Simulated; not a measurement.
# Charge state −1 of Se_F in InF3 (R-3c), part 2 of 2

How does the lattice of InF3 (R-3c) respond to Se_F at charge −1, and which states lie at the filling edge? The model is a cell of 64 host atoms with 1 F taken out and 1 Se put in.

Plane-wave PAW DFT, PBEsol; relaxation and single points of a defect supercell at fixed charge in a uniform background.

So far: The starting structure; Relaxation, PBEsol.

## (3) Single point

Level of this step: plane-wave PAW DFT, PBEsol; single point of a charged defect supercell on the structure relaxed with PBEsol.

The relaxed structure is kept and the sampling changed to a 2×2×2 shifted mesh. This run also reports how far each state near the gap is spread.

The sampling is now a 2×2×2 shifted mesh.

qm1.point/input.yaml reads:

```yaml
crystal:
  checkpoint: "../qm1.relax.run"
  host: checkpoint
total_charge: -1
basis:
  ecutwfc: 420
  xc_grid: 2
hamiltonian:
  xc: pbesol
kpoints:
  mp_grid: { grid: [2, 2, 2], shift: [0.5, 0.5, 0.5] }
scf:
  occupations: { method: fermi_dirac, width: 0.01 }
  max_iter: 60
output:
  forces: true
  eigenvalues: true
  charged_corrections:
    epsilon: [2.34, 2.34, 2.39]
    static_epsilon: [6.02, 6.02, 6.89]
    defect_position: [0.31333, 0.43667, 0.625]
  eigenstates: { localisation: true }
  populations: true
  band_densities: [{ bands: [v1, v1] }, { bands: [c1, c1] }]
  write_density: true
  write_potential: true
  volumetric_format: npy
checkpoint:
  read: "../qm1.relax.run"
  write: "../qm1.point.run"
  compress: false
  write_wavefunctions: false
  write_every: 100000
```

Started as:

```bash
dft run input.yaml --threads 4 --pin off --max-ram 7536MiB --backend cpu --events-out ev --progress --plain --runs-dir out
```

Numbers of over 12 decimals in the logs are rounded to 6 here.

The log of the run:

```text
[...]
crystal.checkpoint: the structure is that of <dir>, a `relax` run, at its step 8: its result, under pbesol at a charge of -1 e; 64 atoms read, 0 with a starting moment; crystal.structure_sha256 for this input is
[...]
Crystal: 64 atoms, lattice volume = 974.261 Å³
Basis set: ecut = 420 eV, 19017 PW (Γ), exchange–correlation on 160×160×160 points (8 copies of the dense FFT grid, shifted against one another)
Bands: 341, of which v1, the nominal top of the filled ones, is band 277 counted from 1 (276 counted from 0)
Symmetry: 1 space group operations
[...]
k-points: 4 of 8 (time reversal used)
[...]
Stability of the state it starts from, as read at its close in the unpolarized treatment: not read negative (Ritz values of 1 − χ₀K, real part plus size of imaginary part, from 1.1 to 1.5, by its mixing steps under no symmetry)
[...]
iter 1 solved again at ethr=8.18e-8 eV; its pass at ethr=3.10e-3 eV (dr2=4.53e-4 eV) is discarded
[...]
SCF iter   6: F=-131470.820808 eV  HF=-131470.820808 eV  |F-HF|=1.73e-8  |Δ(HF+E_count)|=   4.87e-8  Δρ=1.97e-6  dr2=4.02e-8  ethr=1.81e-11  ⟨swp⟩=9.5  Hψ=8541  notcnv=0
SCF 1 converged in 6 iterations: F = -131470.820808 eV  dr2 = 4.02e-8
[...]
SCF converged after 6 iterations
Free energy (F): -131470.820808 eV
[...]
Internal energy: -131470.820808 eV  (E = F + TS)
E sigma→0 (E₀):  -131470.820808 eV
Fermi energy:    4.992772 eV
[...]
--- Forces (eV/Å), atoms counted from 1 ---
  atom   1  In     0.00169501     0.00339565    -0.01166065
  atom   2  In    -0.00022159    -0.01188604     0.00293835
  [... 7 atoms left out ...]
  atom  10  In    -0.00912705     0.00433568    -0.01204331
  atom  11  F     -0.00135510     0.00406403     0.00277935
  atom  12  F      0.00325397    -0.00152417     0.00131266
  [... 1 atom left out ...]
  atom  14  F      0.00535969     0.00383070    -0.00194083
  atom  15  F      0.00534001    -0.00707577     0.00268191
  atom  16  Se    -0.01145707     0.00137201     0.00224878
  [... 2 atoms left out ...]
  atom  19  F      0.00698899     0.00638500    -0.00133433
  [... 16 atoms left out ...]
  atom  36  F     -0.00189581    -0.00469092    -0.00304344
  [... 10 atoms left out ...]
  atom  47  F      0.00313501    -0.00280617     0.00135961
  [... 9 atoms left out ...]
  atom  57  In    -0.00506546    -0.01410035     0.01462314
  [... 7 atoms left out ...]
  max |Σ_I F_I| component: 1.75e-5 eV/Å
[...]
F Makov-Payne    = n/a  (the rows are of the electrons' constant alone; dft place-levels tells what screens the charge)
[...]
--- Band table (eV) ---
[...]
[... further k-points left out ...]
--- Löwdin populations: 64 sites ---
  site symbol       q [e]
     0     In     11.5263
     1     In     11.5284
  [... 7 atoms left out ...]
     9     In     11.8184
    10      F      7.4706
    11      F      7.4733
  [... 1 atom left out ...]
    13      F      7.4726
    14      F      7.4763
    15     Se     16.2356
  [... 2 atoms left out ...]
    18      F      7.4732
  [... 16 atoms left out ...]
    35      F      7.4706
  [... 10 atoms left out ...]
    46      F      7.4727
  [... 9 atoms left out ...]
    56     In     11.8183
  [... 7 atoms left out ...]
  spilling = 0.002948 (of n_electrons = 554.000000)
--- Band densities, each state counted as filled ---
  window                                       electrons  max residual (eV)  cut levels
  bands: [v1, v1]                               2.000000             1.9e-9           0
  bands: [c1, c1]                               2.000000             1.4e-4           0
```

Wall time 2.5 min (4 threads of Arm Neoverse V1, shared host); peak memory 5.4 GiB.

Under PBEsol at a 2×2×2 shifted mesh the largest force component on this structure is 0.02 eV/Å.

States next to the filling edge at the first k-point, on the run's own zero (eigenstates.tsv). The participation number counts the atoms that a state is spread over, of 64; bands count from 0.

```
spin  band  energy (eV)  occupation  participation  largest share on  share
both   271        1.183        2.00           13.9               F15   0.17
both   272        1.206        2.00           10.7               F12   0.19
both   273        1.233        2.00           19.8               F15   0.10
both   274        3.096        2.00            4.4              Se16   0.44
both   275        3.463        2.00            2.9              Se16   0.57
both   276        4.362        2.00            2.0              Se16   0.71
both   277        5.609        0.00           56.4              Se16   0.03
both   278        6.960        0.00           56.2              In58   0.03
both   279        7.650        0.00           49.1              In25   0.05
both   280        7.693        0.00           45.3              In41   0.05
both   281        7.715        0.00           44.7              In50   0.06
```

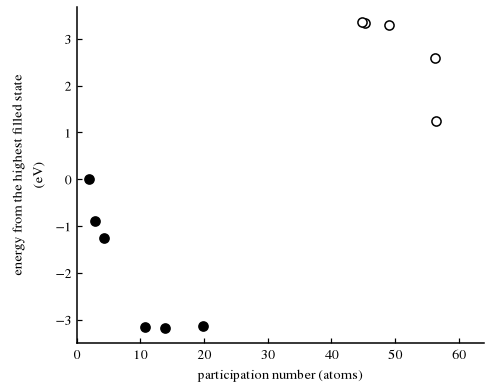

States next to the filling edge at the first k-point: energy against spread. Filled marks are occupied, open marks empty.

Under PBEsol at the first k-point of a 2×2×2 shifted mesh, the highest filled state is spread over 2 of 64 atoms, and the lowest empty one, 1.25 eV above it, is spread over 56 of 64 atoms.

Löwdin populations of the atoms near the centre, and their excess over far atoms of the same element, which can also hold differences between inequivalent host sites (the log counts sites from 0):

```
atom  distance from the centre (Å)  electrons  excess
Se16                          0.91     16.236       -
In10                          2.07     11.818   0.290
In57                          2.07     11.818   0.290
 F11                          2.96      7.471   0.004
 F36                          2.97      7.471   0.004
 F14                          2.97      7.473   0.006
 F47                          2.97      7.473   0.006
 F12                          3.21      7.473   0.007
```

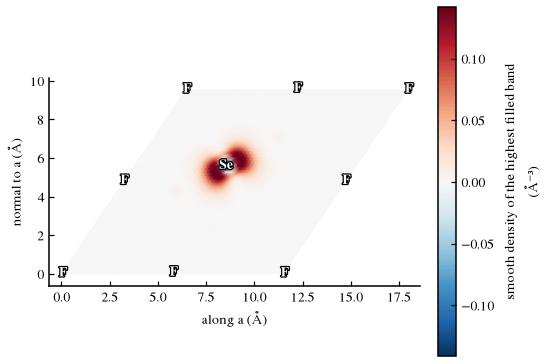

Smooth density of the highest filled band in the ab plane at fractional z = 0.625, through the centre, with atoms of Se and F within 0.45 Å of it.

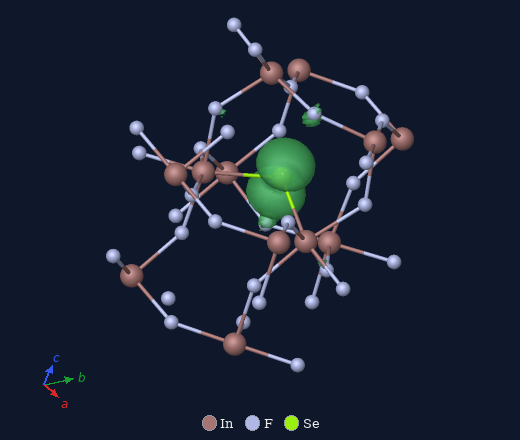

Surfaces of smooth density of the highest filled band = ±0.097 Å⁻³, which hold about 50 % of the integral of its size. The two colours are the two signs. Atoms within 5.5 Å of the centre are drawn. Bonds to atoms that aren't drawn are left out.

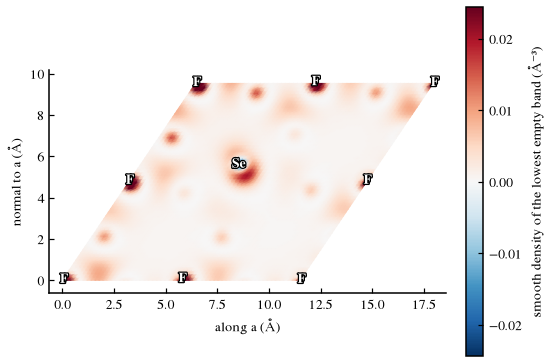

Smooth density of the lowest empty band in the ab plane at fractional z = 0.625, through the centre, with atoms of Se and F within 0.45 Å of it.

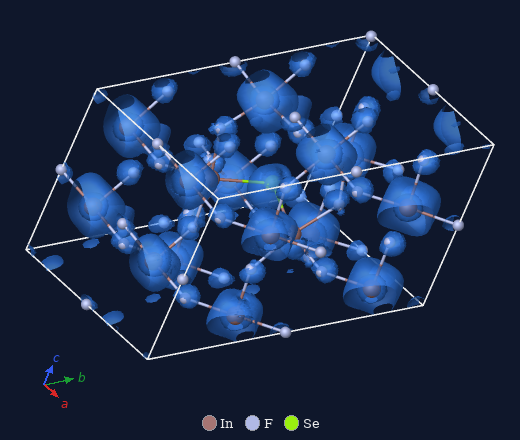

Surfaces of smooth density of the lowest empty band = ±0.0055 Å⁻³, which hold about 50 % of the integral of its size. The two colours are the two signs. Bonds to atoms that aren't drawn are left out.

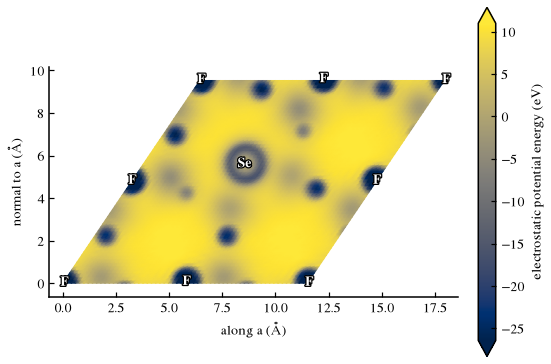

Electrostatic potential energy in the ab plane at fractional z = 0.625, through the centre, with atoms of Se and F within 0.45 Å of it. With pseudopotentials it is smooth inside the atoms' cores, unlike the true potential.

From the caveats of place-levels on the PBEsol run of this state at a 2×2×2 shifted mesh, each cut to its opening words:

- charge −1: its displacements don't fall off away from the defect: farther atoms stand 0.062 Å off the host's places

## (4) Results

```json
{
  "charge": "−1",
  "total moment": "none, the run has no spin polarisation",
  "energy gained in the first finished relaxation of this state as set up": "5.41 eV, from the randomly displaced start",
  "largest displacement from the ideal sites": "0.91 Å",
  "neighbours of Se16": "In 2.49, In 2.49, F 2.92, F 2.92, F 3.13, F 3.13, F 3.17, F 3.17 Å",
  "correction by place-levels, image charge and alignment (PBEsol)": "-0.01 eV",
  "move of Se16 off its site": "0.91 Å",
  "highest filled state at the first k-point": "spread over 2 of 64 atoms",
  "lowest empty state at the first k-point": "1.25 eV above it, spread over 56 of 64 atoms"
}
```

**Reading.** At charge −1 the cell relaxes by 5.41 eV from its start (a figure that depends in part on that start) in its first finished relaxation; after the last one (PBEsol) atoms stand up to 0.91 Å from the ideal sites; at the first k-point the highest filled state is spread over 2 of 64 atoms and the lowest empty one lies 1.25 eV above it. place-levels (PBEsol) holds charge −1 at 0 μB, and puts (0/−1) at 3.44 eV above the valence top, with a gap of 4.17 eV. The energy fell by 5.412 eV from the randomly displaced start; against the sites as typed, Se16 ends farthest off, by 0.91 Å, once the mean shift is taken out. Se16 ends 0.91 Å from where it was put, so the defect's name tells the start alone. Against a neutral run at the same places, place-levels reads the difference in charge as narrow (1.34 Å where it is widest against the cell, wide from 1.54 Å); the carrier so read can be that of either run. What this leaves open: PBEsol makes the gap too small and tends to spread out bound carriers; spin–orbit coupling, which can matter with heavy atoms, is left out.

[Logs are printed without paths, hosts, clocks, repeated set-up lines and the standing remarks that a program may print on its own settings, such as how far it seeks lower states.]

[Hosts, paths, dates, database ids (printed as entryN), source tags and the programs' standing remarks are cut or masked in the printed files.]

[A defect's name tells the site on which it was built; relaxed atoms can leave that site.]

[For some hosts the program warned that the k-mesh of the response run may be too coarse for force constants and the static dielectric constant; such warnings are not shown here.]
